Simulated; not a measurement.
# TiTl3: the cost of one run

Computed with an electronic-structure code (DFT PBEsol, scalar-relativistic, plane waves, PAW, unless a step's input says otherwise).

2 further runs of the same task are left out: 1 that didn't finish, 1 set aside as unsound or not needed.

### 1 The system as given

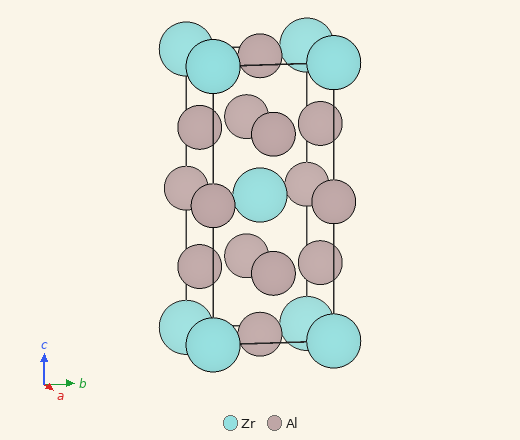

Start, viewed slightly off an axis; zirconium light teal, aluminium light grey. Atoms on the faces are drawn again on the opposite ones. The cell drawn here is the conventional one.

As a file:

```cif
data_structure
_symmetry_space_group_name_H-M 'I4/mmm'
_symmetry_Int_Tables_number 139
_cell_length_a 3.9300
_cell_length_b 3.9300
_cell_length_c 8.9462
_cell_angle_alpha 90.000
_cell_angle_beta 90.000
_cell_angle_gamma 90.000
_cell_volume 138.17
loop_
_atom_site_label
_atom_site_type_symbol
_atom_site_symmetry_multiplicity
_atom_site_Wyckoff_symbol
_atom_site_fract_x
_atom_site_fract_y
_atom_site_fract_z
_atom_site_occupancy
Zr1 Zr 2 a 0.00000 0.00000 0.00000 1
Al1 Al 2 b 0.50000 0.50000 0.00000 1
Al2 Al 4 d 0.00000 0.50000 0.25000 1
```

It goes back to an entry of the Materials Project, which need not be the stable form.

This cell was relaxed beforehand with the same method: volume 17.27 Å³/atom, gap on the mesh none (metal).

### 2 Al → Tl, Zr → Ti: the starting cell

The start of TiTl3: fractional positions of relaxed ZrAl3, cell scaled by 1.071, a guess from tabulated radii.

### 3 Probe: one point at the start (TiTl3)

Contents of input.yaml:

```yaml
crystal:
  lattice:
    - [-2.1042275271, 2.1042275271, 4.7900623174]
    - [2.1042275271, -2.1042275271, 4.7900623174]
    - [2.1042275271, 2.1042275271, -4.7900623174]
  atoms:
    - { symbol: Ti, position: [0.0, 0.0, 0.0] }
    - { symbol: Tl, position: [0.5, 0.5, 0.0] }
    - { symbol: Tl, position: [0.75, 0.25, 0.5] }
    - { symbol: Tl, position: [0.25, 0.75, 0.5] }
basis:
  ecutwfc: 420
kpoints:
  mp_grid: { grid: [6, 6, 6] }
hamiltonian:
  xc: pbesol
scf:
  occupations: { method: gaussian, width: 0.1 }
output:
  forces: true
  stress: true
  eigenvalues: true
```

Run with:

```console
> dft run input.yaml --threads 1 --pin off --max-ram 2560MiB --backend cpu --events-out ev --progress --plain --runs-dir out
```

Q: Estimate wall time and peak memory on 1 thread of Arm Neoverse N1, shared host.

About 9.3 s, with a peak of 0.39 GiB.
